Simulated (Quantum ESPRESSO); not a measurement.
# BaF2 (Frankdicksonite): zone-centre phonons, part 2 of 5

Aim: the zone-centre modes of BaF2 (Frankdicksonite).

Quantum ESPRESSO 7.5; DFT PBE, scalar-relativistic, plane waves, GBRV ultrasoft pseudopotentials.

So far. Step 2 (A probe with smearing): A gap of 6.8 eV opens on this mesh, so the crystal is taken as an insulator; the start stands at 2.0 GPa. Step 4 (Ground state): The cell stands at -0.018 GPa, close enough for phonons.

## (5) Linear response at Γ

At q = 0 one unit cell holds all displacements; symmetry groups them into irreducible representations that are solved one by one. The response to a field gives ε∞ and the Born charges, which polar modes need.

ph.in reads:

```
phonons
&INPUTPH
  prefix = 'x'
  outdir = './tmp'
  fildyn = 'g.dyn'
  tr2_ph = 1.0d-18
  epsil  = .true.
/
0.000000000000 0.000000000000 0.000000000000
```

Run with:

```console
> OMP_NUM_THREADS=1 mpirun -n 4 ph.x -nk 4 -in ph.in > ph.out
```

The program printed:

```text
[banners, grids, parts of the stress and lines that vanish by symmetry left out]
[banner, memory and clock lines left out]
Program PHONON v.7.5

     ./tmp/x.save/

     IMPORTANT: XC functional enforced from input :
     Exchange-correlation= PBE
                           (   1   4   3   4   0   0   0)
     Any further DFT definition will be discarded
     Please, verify this is what you really want

     G-vector sticks info

     negative rho (up, down):  8.828E-02 0.000E+00
     Reading collected, re-writing distributed wavefunctions in ./tmp/

     Number and degeneracy of irreps per q-point
       N         xq(1)         xq(2)         xq(3)   N irreps
       1   0.000000000   0.000000000   0.000000000       3
        3   3   3

     Calculation of q =    0.0000000   0.0000000   0.0000000

     phonons

     bravais-lattice index     =            2
     lattice parameter (alat)  =      11.8516  a.u.
     unit-cell volume          =     416.1730 (a.u.)^3
     number of atoms/cell      =            3
     number of atomic types    =            2
     kinetic-energy cut-off    =      55.0000  Ry
     charge density cut-off    =     440.0000  Ry
     convergence threshold     =      1.0E-18
     beta                      =       0.7000
     number of iterations used =            4
     Exchange-correlation= PBE
                           (   1   4   3   4   0   0   0)

     celldm(1)=   11.85163  celldm(2)=    0.00000  celldm(3)=    0.00000
     celldm(4)=    0.00000  celldm(5)=    0.00000  celldm(6)=    0.00000

     crystal axes: (cart. coord. in units of alat)
               a(1) = ( -0.5000  0.0000  0.5000 )
               a(2) = (  0.0000  0.5000  0.5000 )
               a(3) = ( -0.5000  0.5000  0.0000 )

     reciprocal axes: (cart. coord. in units 2 pi/alat)
               b(1) = ( -1.0000 -1.0000  1.0000 )
               b(2) = (  1.0000  1.0000  1.0000 )
               b(3) = ( -1.0000  1.0000 -1.0000 )

     Atoms inside the unit cell:

     Cartesian axes

     site n.  atom      mass           positions (alat units)
        1  Ba    137.3270   tau(    1) = (    0.00000    0.00000    0.00000  )
        2  F      18.9984   tau(    2) = (   -0.75000    0.75000    0.75000  )
        3  F      18.9984   tau(    3) = (   -0.25000    0.25000    0.25000  )

     Computing dynamical matrix for
                    q = (   0.0000000   0.0000000   0.0000000 )

     49 Sym.Ops. (with q -> -q+G )

     G cutoff = 1565.4848  (  64767 G-vectors)     FFT grid: ( 60, 60, 60)
     G cutoff =  782.7424  (  22995 G-vectors)  smooth grid: ( 40, 40, 40)
     number of k points=    29
                       cart. coord. in units 2pi/alat
        k(    1) = (   0.0000000   0.0000000   0.0000000), wk =   0.0039062
        k(    2) = (  -0.1250000   0.1250000  -0.1250000), wk =   0.0312500
        k(    3) = (  -0.2500000   0.2500000  -0.2500000), wk =   0.0312500
        [... further k-points left out ...]

     PseudoPot. # 1 for Ba read from file:
     ./pseudo/Ba.upf
     Pseudo is Ultrasoft + core correction, Zval = 10.0
     Using radial grid of  907 points,  7 beta functions with:
                l(1) =   0
                l(2) =   0
                l(3) =   1
                l(4) =   1
                l(5) =   2
                l(6) =   2
                l(7) =   3
     Q(r) pseudized with  6 coefficients,  rinner =    1.700   1.700   1.700
                                                       1.700   1.700   1.700
                                                       1.700

     PseudoPot. # 2 for F  read from file:
     ./pseudo/F.upf
     Pseudo is Ultrasoft, Zval =  7.0
     Using radial grid of  799 points,  4 beta functions with:
                l(1) =   0
                l(2) =   0
                l(3) =   1
                l(4) =   1
     Q(r) pseudized with  8 coefficients,  rinner =    0.950   0.950   0.950

     Mode symmetry, O_h (m-3m)  point group:

     Electric field:
     Dielectric constant
     Born effective charges as d Force / d E

     Atomic displacements:
     There are    3 irreducible representations

     Representation     1      3 modes -  To be done

     Representation     2      3 modes -  To be done

     Representation     3      3 modes -  To be done

     Alpha used in Ewald sum =   2.8000

     negative rho (up, down):  8.828E-02 0.000E+00

     Electric Fields Calculation

      iter #   1   av.it.:   4.9
      thresh= 1.000E-02 alpha_mix =  0.700 |ddv_scf|^2 =  1.222E-08

      iter #   2   av.it.:  10.3
      thresh= 1.105E-05 alpha_mix =  0.700 |ddv_scf|^2 =  8.983E-10

      iter #   3   av.it.:  10.0
      thresh= 2.997E-06 alpha_mix =  0.700 |ddv_scf|^2 =  4.717E-11

      iter #   4   av.it.:   9.5
      thresh= 6.868E-07 alpha_mix =  0.700 |ddv_scf|^2 =  5.810E-13

      iter #   5   av.it.:   9.6
      thresh= 7.623E-08 alpha_mix =  0.700 |ddv_scf|^2 =  3.507E-15

      iter #   6   av.it.:  10.4
      thresh= 5.922E-09 alpha_mix =  0.700 |ddv_scf|^2 =  3.373E-17

      iter #   7   av.it.:   9.7
      thresh= 5.808E-10 alpha_mix =  0.700 |ddv_scf|^2 =  1.120E-18

      iter #   8   av.it.:  10.3
      thresh= 1.058E-10 alpha_mix =  0.700 |ddv_scf|^2 =  7.418E-21

     End of electric fields calculation

          Dielectric constant in cartesian axis

          (       2.328616134       0.000000000       0.000000000 )
          (       0.000000000       2.328616134      -0.000000000 )
          (       0.000000000      -0.000000000       2.328616134 )

          Effective charges (d Force / dE) in cartesian axis without acoustic sum rule applied (asr)

           atom    1  Ba    Mean Z*:        2.58226
      Ex  (        2.58226       -0.00000       -0.00000 )
      Ey  (       -0.00000        2.58226        0.00000 )
      Ez  (       -0.00000        0.00000        2.58226 )
           atom    2  F     Mean Z*:       -1.28953
      Ex  (       -1.28953       -0.00000       -0.00000 )
      Ey  (       -0.00000       -1.28953        0.00000 )
      Ez  (       -0.00000       -0.00000       -1.28953 )
           atom    3  F     Mean Z*:       -1.28953
      Ex  (       -1.28953       -0.00000       -0.00000 )
      Ey  (       -0.00000       -1.28953        0.00000 )
      Ez  (        0.00000        0.00000       -1.28953 )

          Effective charges Sum: Mean:        0.00319
              0.00319       -0.00000       -0.00000
             -0.00000        0.00319        0.00000
             -0.00000        0.00000        0.00319

          Effective charges (d Force / dE) in cartesian axis with asr applied:
           atom    1  Ba    Mean Z*:        2.58119
      E*x (        2.58119        0.00000       -0.00000 )
      E*y (        0.00000        2.58119        0.00000 )
      E*z (       -0.00000        0.00000        2.58119 )
           atom    2  F     Mean Z*:       -1.29060
      E*x (       -1.29060       -0.00000        0.00000 )
      E*y (        0.00000       -1.29060       -0.00000 )
      E*z (        0.00000       -0.00000       -1.29060 )
           atom    3  F     Mean Z*:       -1.29060
      E*x (       -1.29060       -0.00000        0.00000 )
      E*y (       -0.00000       -1.29060       -0.00000 )
      E*z (        0.00000       -0.00000       -1.29060 )

     Representation #   1 modes #   1   2   3

     Self-consistent Calculation

      iter #   1   av.it.:   5.3
      thresh= 1.000E-02 alpha_mix =  0.700 |ddv_scf|^2 =  2.531E-07

      iter #   2   av.it.:  10.5
      thresh= 5.031E-05 alpha_mix =  0.700 |ddv_scf|^2 =  8.764E-10

      iter #   3   av.it.:  10.0
      thresh= 2.960E-06 alpha_mix =  0.700 |ddv_scf|^2 =  1.566E-11

      iter #   4   av.it.:   9.9
      thresh= 3.957E-07 alpha_mix =  0.700 |ddv_scf|^2 =  7.294E-13

      iter #   5   av.it.:   8.9
      thresh= 8.540E-08 alpha_mix =  0.700 |ddv_scf|^2 =  2.861E-15

      iter #   6   av.it.:   9.8
      thresh= 5.349E-09 alpha_mix =  0.700 |ddv_scf|^2 =  1.290E-17

[...]
End of self-consistent calculation

     Convergence has been achieved

     Representation #   2 modes #   4   5   6

     Self-consistent Calculation

[...]
End of self-consistent calculation

     Convergence has been achieved

     Representation #   3 modes #   7   8   9

     Self-consistent Calculation

      iter #   1   av.it.:   5.0
      thresh= 1.000E-02 alpha_mix =  0.700 |ddv_scf|^2 =  6.292E-08

      iter #   2   av.it.:  10.2
      thresh= 2.508E-05 alpha_mix =  0.700 |ddv_scf|^2 =  3.819E-09

      iter #   3   av.it.:  10.0
      thresh= 6.180E-06 alpha_mix =  0.700 |ddv_scf|^2 =  1.141E-10

      iter #   4   av.it.:  10.0
      thresh= 1.068E-06 alpha_mix =  0.700 |ddv_scf|^2 =  4.252E-13

      iter #   5   av.it.:  10.1
      thresh= 6.520E-08 alpha_mix =  0.700 |ddv_scf|^2 =  1.452E-15

      iter #   6   av.it.:  10.3
      thresh= 3.810E-09 alpha_mix =  0.700 |ddv_scf|^2 =  4.376E-17

      iter #   7   av.it.:  10.4
      thresh= 6.615E-10 alpha_mix =  0.700 |ddv_scf|^2 =  9.364E-19

     End of self-consistent calculation

     Convergence has been achieved

     Number of q in the star =    1
     List of q in the star:
          1   0.000000000   0.000000000   0.000000000

          Dielectric constant in cartesian axis

          (       2.328616134       0.000000000       0.000000000 )
          (       0.000000000       2.328616134      -0.000000000 )
          (       0.000000000      -0.000000000       2.328616134 )

          Effective charges (d Force / dE) in cartesian axis without acoustic sum rule applied (asr)

           atom    1  Ba    Mean Z*:        2.58226
      Ex  (        2.58226       -0.00000       -0.00000 )
      Ey  (       -0.00000        2.58226        0.00000 )
      Ez  (       -0.00000        0.00000        2.58226 )
           atom    2  F     Mean Z*:       -1.28953
      Ex  (       -1.28953       -0.00000       -0.00000 )
      Ey  (       -0.00000       -1.28953        0.00000 )
      Ez  (       -0.00000       -0.00000       -1.28953 )
           atom    3  F     Mean Z*:       -1.28953
      Ex  (       -1.28953       -0.00000       -0.00000 )
      Ey  (       -0.00000       -1.28953        0.00000 )
      Ez  (        0.00000        0.00000       -1.28953 )

          Effective charges Sum: Mean:        0.00319
              0.00319       -0.00000       -0.00000
             -0.00000        0.00319        0.00000
             -0.00000        0.00000        0.00319

          Effective charges (d Force / dE) in cartesian axis with asr applied:
           atom    1  Ba    Mean Z*:        2.58119
      E*x (        2.58119        0.00000       -0.00000 )
      E*y (        0.00000        2.58119        0.00000 )
      E*z (       -0.00000        0.00000        2.58119 )
           atom    2  F     Mean Z*:       -1.29060
      E*x (       -1.29060       -0.00000        0.00000 )
      E*y (        0.00000       -1.29060       -0.00000 )
      E*z (        0.00000       -0.00000       -1.29060 )
           atom    3  F     Mean Z*:       -1.29060
      E*x (       -1.29060       -0.00000        0.00000 )
      E*y (       -0.00000       -1.29060       -0.00000 )
      E*z (        0.00000       -0.00000       -1.29060 )

     Diagonalizing the dynamical matrix

     q = (    0.000000000   0.000000000   0.000000000 )

 **************************************************************************
     freq (    1) =      -0.010088 [THz] =      -0.336488 [cm-1]
     freq (    2) =      -0.010088 [THz] =      -0.336488 [cm-1]
     freq (    3) =      -0.010088 [THz] =      -0.336488 [cm-1]
     freq (    4) =       4.992093 [THz] =     166.518287 [cm-1]
     freq (    5) =       4.992093 [THz] =     166.518287 [cm-1]
     freq (    6) =       4.992093 [THz] =     166.518287 [cm-1]
     freq (    7) =       6.924450 [THz] =     230.974792 [cm-1]
     freq (    8) =       6.924450 [THz] =     230.974792 [cm-1]
     freq (    9) =       6.924450 [THz] =     230.974792 [cm-1]
 **************************************************************************

     Mode symmetry, O_h (m-3m)  point group:

     freq (   1-   3) =         -0.3  [cm-1]   --> T_1u G_15  G_4- I
     freq (   4-   6) =        166.5  [cm-1]   --> T_1u G_15  G_4- I
     freq (   7-   9) =        231.0  [cm-1]   --> T_2g G_25' G_5+ R
```

Run time: 3.2 min. Hardware: 4 MPI ranks of Arm Neoverse V2, shared host; 13 min of CPU time.

Numbers from this step:

| Quantity | Value |
| --- | --- |
| miss of the charge sum rule | 0.003200 e |
| largest acoustic frequency at the zone centre before the sum rule | -0.34 cm⁻¹ |
| highest optical zone-centre mode (no LO-TO term) | 231.0 cm⁻¹ |
| lowest optical zone-centre mode | 166.5 cm⁻¹ |
| mean high-frequency dielectric constant | 2.329 |
| largest Born charge in size (third of the trace) | 2.582 e |

Born charge (rows field, columns displacement), before the sum rule (e), principal values of the symmetric part by kind of site:

```tsv
atom	atoms with these values	low	middle	high	mean
Ba1	1	2.58	2.58	2.58	2.58
F2	2	-1.29	-1.29	-1.29	-1.29
```

In full for F2:

```
-1.29  0.00  0.00
 0.00 -1.29  0.00
 0.00  0.00 -1.29
```

High-frequency dielectric tensor:

```
2.33 0.00 0.00
0.00 2.33 0.00
0.00 0.00 2.33
```

The acoustic modes at Γ come out as far as 0.3 cm⁻¹ from zero, where they should vanish, a small numerical error; the Born charges miss their sum rule by 0.0032 e, which is good.

## (6) Modes with the sum rule

A rigid shift of the crystal must cost nothing, but grids and finite bases break this; the acoustic sum rule is imposed before the matrix is diagonalised again. With Born charges the intensities follow, and the static dielectric tensor.

dynmat.in reads:

```
&INPUT
  fildyn = 'g.dyn'
  asr    = 'simple'
  fileig = 'dynmat.eig'
  lperm  = .true.
/
```

Run with:

```console
> dynmat.x -in dynmat.in > dynmat.out
```

The program printed:

```text
[banner, memory and clock lines left out]
Program DYNMAT v.7.5

     Reading Dynamical Matrix from file g.dyn
     ...Force constants read
     ...epsilon and Z* read
     A direction for q was not specified:TO-LO splitting will be absent

     Polarizability (A^3 units)
     multiply by 0.693062 for Clausius-Mossotti correction
         6.520290    0.000000    0.000000
         0.000000    6.520290   -0.000000
         0.000000   -0.000000    6.520290

     IR activities are in (D/A)^2/amu units

# mode   [cm-1]    [THz]      IR
    1     -0.00   -0.0000    0.0000
    2     -0.00   -0.0000    0.0000
    3     -0.00   -0.0000    0.0000
    4    166.51    4.9919    5.1647
    5    166.51    4.9919    5.1647
    6    166.51    4.9919    5.1647
    7    230.97    6.9243    0.0000
    8    230.97    6.9243    0.0000
    9    230.97    6.9243    0.0000

Electronic dielectric permittivity tensor (relative, adimensional)
         2.328616    0.000000    0.000000
         0.000000    2.328616   -0.000000
         0.000000   -0.000000    2.328616

 ... with zone-center polar mode contributions
         8.770794    0.000000    0.000000
         0.000000    8.770794   -0.000000
         0.000000   -0.000000    8.770794

[end of the log left out, with the tail of the file of modes that dynmat.x writes under the same name]
```

Run time: 0.47 s. Hardware: 1 thread.

Read from the output:

```yaml
mean_static_dielectric_constant: 8.771
```

Unit eigenvectors of the mass-weighted matrix after the sum rule; no LO-TO term. The modes at Γ (shares of kinetic energy by element, %):

```tsv
mode	frequency (cm⁻¹)	symmetry	Ba %	F %
1	0.0	acoustic	78	22
2	0.0	acoustic	78	22
3	0.0	acoustic	78	22
4	166.5	T1u	22	78
5	166.5	T1u	22	78
6	166.5	T1u	22	78
7	231.0	T2g	0	100
8	231.0	T2g	0	100
9	231.0	T2g	0	100
```

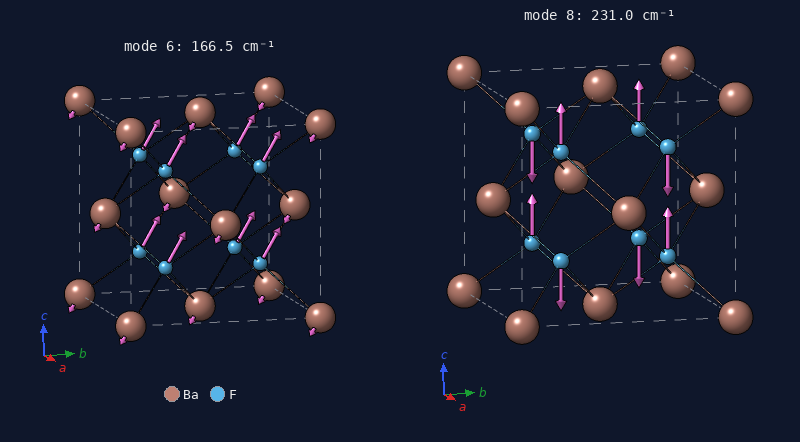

Displacement patterns of modes 6 and 8 at Γ; arrows are exaggerated. Some periodic images of atoms are drawn too.

Degenerate modes summed, no LO-TO term. Lines of the infrared spectrum (strongest = 100):

```tsv
position (cm⁻¹)	lines merged	label	IR intensity, relative
167	3	T1u	100
231	3	T2g	0.0
```

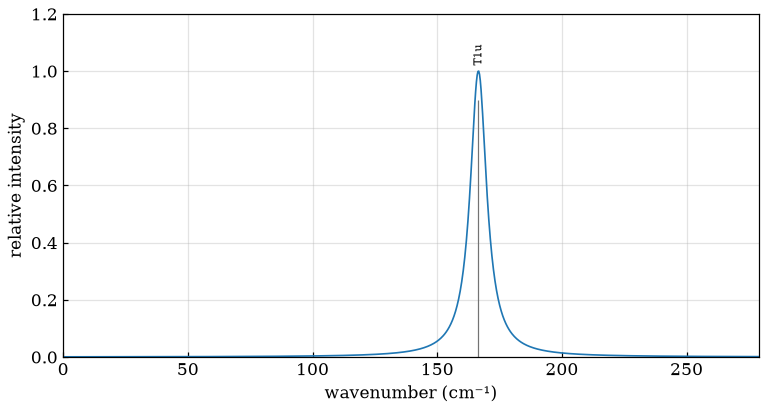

The infrared spectrum, broadened with Lorentzians of width 8 cm⁻¹; bars mark the lines.

Static dielectric tensor (ions relaxed, fixed cell):

```
8.77 0.00 0.00
0.00 8.77 0.00
0.00 0.00 8.77
```

The rule moves no optical mode by more than 0.1 cm⁻¹.

(Continued in part 3 of 5.)

[Host names and launcher messages were left out of these logs when they were recorded.]

[Logs are printed without paths, hosts, clocks, repeated set-up lines and the standing remarks that a program may print on its own settings, such as how far it seeks lower states.]

[Hosts, paths, dates, database ids (printed as entryN), source tags and the programs' standing remarks are cut or masked in the printed files.]
